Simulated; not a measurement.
# Bands of CuCl along high-symmetry lines

CuCl in the cubic space group F4̄3m, with a = 5.208 Å. The bands below were calculated with the LDA functional (a plane-wave cutoff of 420 eV and 9 × 9 × 9 k-points). Dots are the computed points. Zero is the top of the valence band.

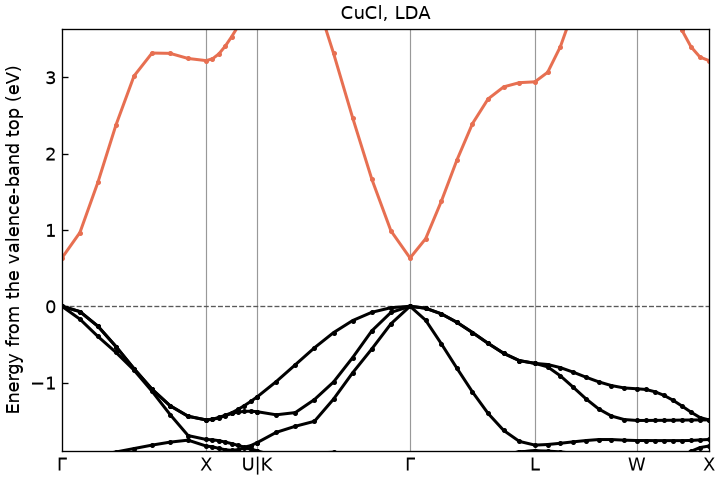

Both band edges lie at Γ on this path. The gap is 0.63 eV and direct on this path, to within 0.01 eV. LDA as a rule gives too small a gap, so the measured one is probably larger.

Run times and hardware (LDA, CuCl, 2 atoms, k-mesh 9×9×9, cutoff 420 eV), all on 2 threads of Arm Neoverse V2, shared host:

| run | dense mesh | wall time |
| --- | --- | --- |
| cell relaxation | – | 14 s |
| SCF, dense-mesh levels and bands, from a saved state | 14×14×14 | 9.8 s |
